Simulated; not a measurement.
## Where F_C puts its levels in the gap of CaC2 (C2/c)

Wanted: the transition levels of a substitutional impurity in CaC2 (C2/c), from a cell of 96 host atoms with 1 C taken out and 1 F put in.

Method: place-levels on LDA runs: charge-transition levels and formation energies with image-charge correction and potential alignment at the atomic sites.

**1. The structure**

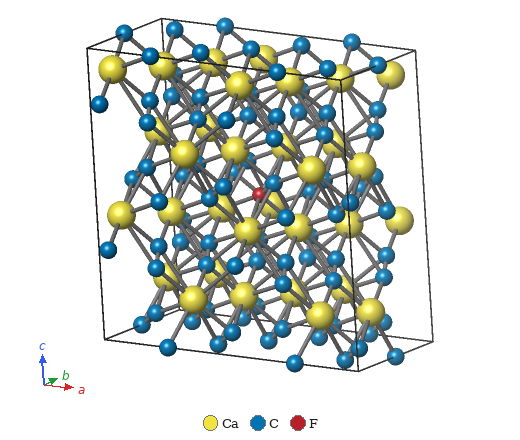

The starting structure, seen slightly off an axis (calcium yellow, carbon blue, fluorine red). Some periodic images of atoms are drawn too.

The cell holds 96 atoms: 32 Ca, 63 C and 1 F. Its edges and angles: a = 12.844 Å, b = 10.272 Å, c = 14.411 Å, α = 99.7°, β = 105.6°, γ = 51.3°. It derives from CaC2 (space group C2/c). Nearest the centre at fractional (0.642, 0.430, 0.469): F62 at 0.00 Å, C90 at 1.25 Å, Ca4 at 2.51 Å, Ca51 at 2.57 Å, Ca50 at 2.68 Å, Ca78 at 2.78 Å, Ca77 at 3.03 Å, C44 at 3.24 Å.

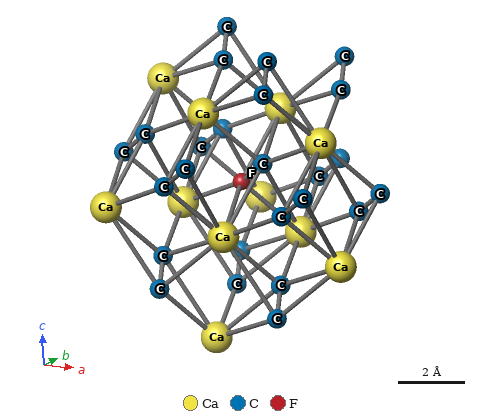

The atoms within 5 Å of the centre.

Screening for the image-charge correction: ε∞ = principal values (3.92, 4.40, 4.47), ε0 = principal values (8.51, 8.80, 9.54), computed on the host (DFPT, LDA).

The cell's shortest repeat is 10.3 Å.

**2. Charge states**

Levels follow from differences of total energies between charge states, each relaxed by itself.

The atoms start from small random displacements. Forces are taken at the zone centre alone. The cell holds 1 electron more than the neutral one, with a uniform background that keeps it neutral on the whole.

One state's input; the others differ in charge, spin, start and seed, and in occupations where the table says so.

Contents of qm1.relax_smeared/input.yaml:

```yaml
crystal:
  lattice:
    - [6.42145824, 0.0, 0.0948759]
    - [6.42145824, 8.01689808, 0.0948759]
    - [-2.03853787, 0.0, 6.91109613]
  atoms:
    - { symbol: Ca, position: [0.08359994, 0.91640006, 0.75] }
    - { symbol: Ca, position: [0.33359994, 0.16640006, 0.75] }
    - { symbol: Ca, position: [0.58359994, 0.41640006, 0.75] }
    - { symbol: Ca, position: [0.83359994, 0.66640006, 0.75] }
    - { symbol: Ca, position: [0.16640006, 0.33359994, 0.25] }
    - { symbol: Ca, position: [0.41640006, 0.58359994, 0.25] }
    - { symbol: Ca, position: [0.66640006, 0.83359994, 0.25] }
    - { symbol: Ca, position: [0.91640006, 0.08359994, 0.25] }
    - { symbol: C, position: [0.10607376, 0.68032536, 0.56119787] }
    - { symbol: C, position: [0.35607376, 0.93032536, 0.56119787] }
    - { symbol: C, position: [0.60607376, 0.18032536, 0.56119787] }
    - { symbol: C, position: [0.85607376, 0.43032536, 0.56119787] }
    - { symbol: C, position: [0.03327553, 0.18032536, 0.93880213] }
    - { symbol: C, position: [0.28327553, 0.43032536, 0.93880213] }
    - { symbol: C, position: [0.53327553, 0.68032536, 0.93880213] }
    - { symbol: C, position: [0.78327553, 0.93032536, 0.93880213] }
    - { symbol: C, position: [0.21672447, 0.06967464, 0.06119787] }
    - { symbol: C, position: [0.46672447, 0.31967464, 0.06119787] }
    - { symbol: C, position: [0.71672447, 0.56967464, 0.06119787] }
    - { symbol: C, position: [0.96672447, 0.81967464, 0.06119787] }
    - { symbol: C, position: [0.14392624, 0.56967464, 0.43880213] }
    - { symbol: C, position: [0.39392624, 0.81967464, 0.43880213] }
    - { symbol: C, position: [0.64392624, 0.06967464, 0.43880213] }
    - { symbol: C, position: [0.89392624, 0.31967464, 0.43880213] }
  supercell: [2, 1, 2]
  defects: [{ substitution: { at: 61, symbol: F } }]
total_charge: -1
basis:
  ecutwfc: 420
  xc_grid: 2
hamiltonian:
  xc: lda
kpoints:
  mp_grid: { grid: [1, 1, 1] }
scf:
  occupations: { method: fermi_dirac, width: 0.01 }
  max_iter: 80
output:
  forces: true
  charged_corrections:
    epsilon: [[3.98, 0.0, 0.16], [0.0, 4.47, 0.0], [0.16, 0.0, 4.34]]
    static_epsilon: [[8.94, 0.0, -0.29], [0.0, 8.51, 0.0], [-0.29, 0.0, 9.4]]
relax:
  f_tol: 0.02
  max_steps: 80
  random_displacement: { seed: 6404 }
checkpoint:
  write: "../qm1.relax_smeared.run"
  compress: false
  write_wavefunctions: true
  write_every: 100000
```

Command:

```bash
> dft run input.yaml --threads 4 --pin off --max-ram 6594MiB --backend cpu --events-out ev --progress --plain --runs-dir out
```

The run of this state that the levels use, under LDA:

Contents of qm1.point/input.yaml:

```yaml
crystal:
  checkpoint: "../qm1.relax_smeared.run"
  host: checkpoint
total_charge: -1
basis:
  ecutwfc: 420
  xc_grid: 2
hamiltonian:
  xc: lda
kpoints:
  mp_grid: { grid: [1, 1, 1] }
scf:
  occupations: { method: fermi_dirac, width: 0.01 }
  max_iter: 80
output:
  forces: true
  eigenvalues: true
  charged_corrections:
    epsilon: [[3.98, 0.0, 0.16], [0.0, 4.47, 0.0], [0.16, 0.0, 4.34]]
    static_epsilon: [[8.94, 0.0, -0.29], [0.0, 8.51, 0.0], [-0.29, 0.0, 9.4]]
    defect_position: [0.645035, 0.429742, 0.469942]
  eigenstates: { localisation: true }
  populations: true
  band_densities: [{ bands: [v1, v1] }, { bands: [c1, c1] }]
  write_density: true
  write_potential: true
  volumetric_format: npy
checkpoint:
  write: "../qm1.point.run"
  compress: false
  write_wavefunctions: false
  write_every: 100000
```

Relaxations under LDA at the zone centre alone; times on 4 threads of Arm Neoverse N1, shared host:

| charge | moment (μB) | occupations | outcome | steps | largest displacement against the far atoms (Å) | time |
| --- | --- | --- | --- | --- | --- | --- |
| −1 | 0 | fixed | not converged | - | - | 1.8 min |
| −1 | 0 | fermi-dirac | converged | 10 | 0.39 | 3.5 min |
| 0 | 1 | fixed | converged | 7 | 0.35 | 5.9 min |
| +1 | 0 | fixed | not converged | - | - | 93 s |
| +1 | 0 | fermi-dirac | converged | 8 | 0.34 | 3.3 min |

Single points under LDA at the zone centre alone; times on 4 threads of Arm Neoverse N1, shared host:

| charge | moment (μB) | occupations | outcome | time |
| --- | --- | --- | --- | --- |
| −1 | 0 | fermi-dirac | converged | 39 s |
| 0 | 1 | fermi-dirac | converged | 2.1 min |
| +1 | 0 | fermi-dirac | converged | 46 s |

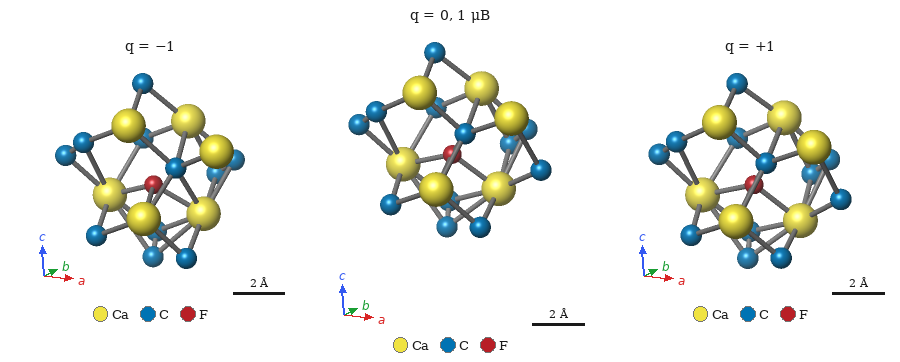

The structures near the centre after relaxation with LDA, by charge.

Distances (Å) from F62 to the nearest atoms after relaxation with LDA:

| charge | moment (μB) | 1. | 2. | 3. | 4. | 5. | 6. |
| --- | --- | --- | --- | --- | --- | --- | --- |
| −1 | 0 | C 1.54 | Ca 2.29 | Ca 2.34 | Ca 2.66 | Ca 2.96 | C 3.04 |
| 0 | 1 | C 1.45 | Ca 2.39 | Ca 2.48 | Ca 2.71 | Ca 2.96 | C 3.13 |
| +1 | 0 | C 1.39 | Ca 2.44 | Ca 2.58 | Ca 2.74 | Ca 3.00 | C 3.15 |

**3. Placing the levels, LDA**

A charged cell interacts with its images and the background, and its potential has another zero than the host's. place-levels removes the first by a point-charge model, screened by the static dielectric constant since the ions have relaxed around the charge, and the second by comparing potentials at atoms far from the defect.

The host is a run of the defect-free crystal in the same cutoffs, grids and k-points, so that basis and sampling errors cancel in part in the differences. The host is run in a cell of 24 atoms on a matching mesh. Its band edges are searched through the zone by a band path, so the gap is smaller than, or equal to, that on the mesh. Chemical potentials are energies per atom of C (diamond) and F (F2 molecule), run with the same functional and cutoff. Carbon is taken as diamond, which semilocal functionals can put about 0.1 eV an atom over graphite.

Contents of levels.point.yaml:

```yaml
host:
  run: host.point.run
states: [qm1.point.run, q0_M1.point.run, qp1.point.run]
geometry_from:
  qm1.point.run: qm1.relax_smeared.run
  q0_M1.point.run: q0_M1.relax.run
  qp1.point.run: qp1.relax_smeared.run
  host.point.run: host.relax.run
chemical_potentials:
  C:
    energy: -242.992617
    dataset: <sha256 of the dataset>
  F:
    energy: -790.693682
    dataset: <sha256 of the dataset>
```

Command:

```bash
> dft place-levels levels.point.yaml -- --threads 4 --pin off --max-ram 6594MiB
```

Numbers of over 12 decimals in the logs are rounded to 6 here.

Log:

```text
[... repeated set-up lines and file paths are left out, and long positions are rounded to six places ...]
(+1/0) 0.524 eV above the valence edge, 1.087 eV under the conduction edge
(0/-1) 1.750 eV above the valence edge (+1.811 eV without the band-filling correction), in the conduction band
formation energy of charge +1: -1.904 eV with the Fermi level at the valence edge
formation energy of charge 0: -1.380 eV with the Fermi level at the valence edge
formation energy of charge -1: +0.370 eV with the Fermi level at the valence edge
  edges by lda, gap 1.611 eV; the host is sampled to repeats of 10.27 Å
  the defect's cells are sampled to repeats of 10.27 Å, like sampling
  charge +1: -72821.8211 eV with its correction of +0.189 eV, at epsilon [[8.94, 0, -0.29], [0, 8.51, 0], [-0.29, 0, 9.4]], aligned at sites: -0.0091 eV, mean over 58 atomic sites at or beyond 5.14 Å from the host's site at [0.6416, 0.4303, 0.4694] by the [...]
  states[2] (qp1.point.run): levels filled in part (TS 0.025 eV): its energy is of no whole electron's
  charge 0: +0.000 eV for its dipole among its images, +0.003 omitted
  charge -1: -72809.8455 eV with its correction of +0.131 eV, at epsilon [[8.94, 0, -0.29], [0, 8.51, 0], [-0.29, 0, 9.4]], aligned at sites: +0.0677 eV, mean over 58 atomic sites at or beyond 5.14 Å from the host's site at [0.6416, 0.4303, 0.4694] by the [...]
  of states[2] (qp1.point.run): how wide its charge is, is not read beside other atoms or cores, and a band state would take no correction. [...]
  of states[1] (q0_M1.point.run): its only k-point is the zone centre, where a defect's energies can be off by tenths of an eV or more: see "From the zone centre to a mesh" in the quickstart; [...]
  of states[0] (qm1.point.run): how wide its charge is, is not read beside other atoms or cores, and a band state would take no correction. [...]
```

Elapsed: 0.38 s, on 4 threads of Arm Neoverse N1, shared host.

Levels between the charges placed, in eV above the valence top:

|  | gap (eV) | (+1/0) | (0/−1) |
| --- | --- | --- | --- |
| LDA | 1.61 | 0.52 | 1.75 |

Corrections by state:

| charge | moment (μB) | image terms and alignment (eV) | band filling (eV) | ε used | over the lowest of its charge, as the program ranks them, band filling apart (eV) |
| --- | --- | --- | --- | --- | --- |
| +1 | 0.0 | 0.189 | - | principal values (8.51, 8.80, 9.54) | 0.000 |
| 0 | 1.0 | 0.000 | - | - | 0.000 |
| −1 | 0.0 | 0.131 | -0.061 | principal values (8.51, 8.80, 9.54) | 0.000 |

From the program's caveats on the states, each cut to its opening words:

- charge +1, −1: how wide its charge is, is not read beside other atoms or cores, and a band state would take no correction
- charge +1, 0 (1 μB), −1: its only k-point is the zone centre, where a defect's energies can be off by tenths of an eV or more
- charge 0 (1 μB): its displacements don't fall off away from the defect: farther atoms stand 0.016 Å off the host's places
- charge 0 (1 μB): it set out from the moments of a save, which an earlier run chose
- charge −1: a band-filling correction moves a carrier to the host's band edge, which changes its energy by -0.061 eV
- charge −1: its displacements don't fall off away from the defect: farther atoms stand 0.025 Å off the host's places

Chemical potentials of the elements' reference phases, run alike. Formation energies (elemental references), with the Fermi level at the valence top and at the conduction bottom (gap 1.61 eV):

| charge | at valence top (eV) | at conduction bottom (eV) | correction included (eV) |
| --- | --- | --- | --- |
| +1 | -1.90 | -0.29 | 0.19 |
| 0 | -1.38 | -1.38 | 0.00 |
| −1 | 0.37 | -1.24 | 0.07 |

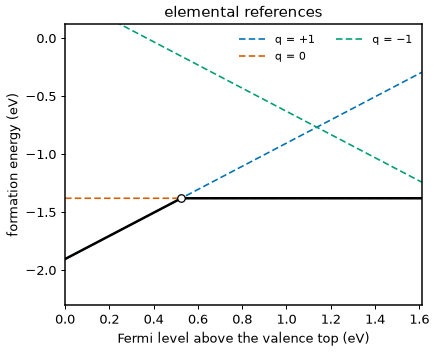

Formation energy against Fermi level; the thick line follows the lowest charge state and circles mark the transition levels.

The lowest state changes at 0.52 eV (+1/0) above the valence top. The formation energy is negative across the gap (elemental references), so the host is not stable against this defect under these conditions.

**4. Summary of results**

```
gap of the host                                                             : 1.61 eV (LDA)
level (plus 1/0)                                                            : 0.52 eV above the valence top
level (0/minus 1)                                                           : 1.75 eV above the valence top, past the conduction bottom (1.81 eV above the valence top without the band-filling term)
lowest of the charges placed, just above the valence top (0.02 eV)          : +1
lowest of the charges placed, just below the conduction bottom (0.02 eV)    : 0
lowest formation energy at mid-gap of the charges run, elemental references : -1.38 eV
```

What this shows: Of the charges placed (−1, 0 and +1), the lowest changes at 0.52 eV (+1/0) above the valence top, in a gap of 1.61 eV. Charges above +1 were not placed, so these runs say nothing of levels that involve them. States placed: +1 at 0 μB; 0 at 1 μB; −1 at 0 μB. Other spin states or structures, where not listed, weren't placed. The program finds carriers beyond a band edge of the host and adds a band-filling term at charge −1 (-0.06 eV); steps to such a charge show no bound level, and a defect level inside a band would be read the same way. F is taken at its element; compounds, which aren't counted here, bound the chemical potentials and would shift these formation energies. The lowest formation energy (elemental references) is negative across the gap, so the defect would form by itself: these chemical potentials lie beyond what competing compounds allow, or the host is unstable against it. Charge −1 and +1 ran without spin polarisation alone, with filled and empty levels under 1 eV apart; a triplet, if lower, would move its levels. Keep in mind: sampling at the zone centre alone can move energies of charged and open-shell states by tenths of an eV or more in cells of this size; LDA makes the gap too small and tends to spread out bound carriers; where a gas molecule sets a chemical potential or the host's formation energy, its binding is uncorrected.

[Logs are printed without paths, hosts, clocks, repeated set-up lines and the standing remarks that a program may print on its own settings, such as how far it seeks lower states.]

[Hosts, paths, dates, database ids (printed as entryN), source tags and the programs' standing remarks are cut or masked in the printed files.]

[Where a table of states has a column of steps, it counts the stored structures, which are thinned; the runs took as many ionic steps or more.]

[A defect's name tells the site on which it was built; relaxed atoms can leave that site.]

[For some hosts the program warned that the k-mesh of the response run may be too coarse for force constants and the static dielectric constant; such warnings are not shown here.]
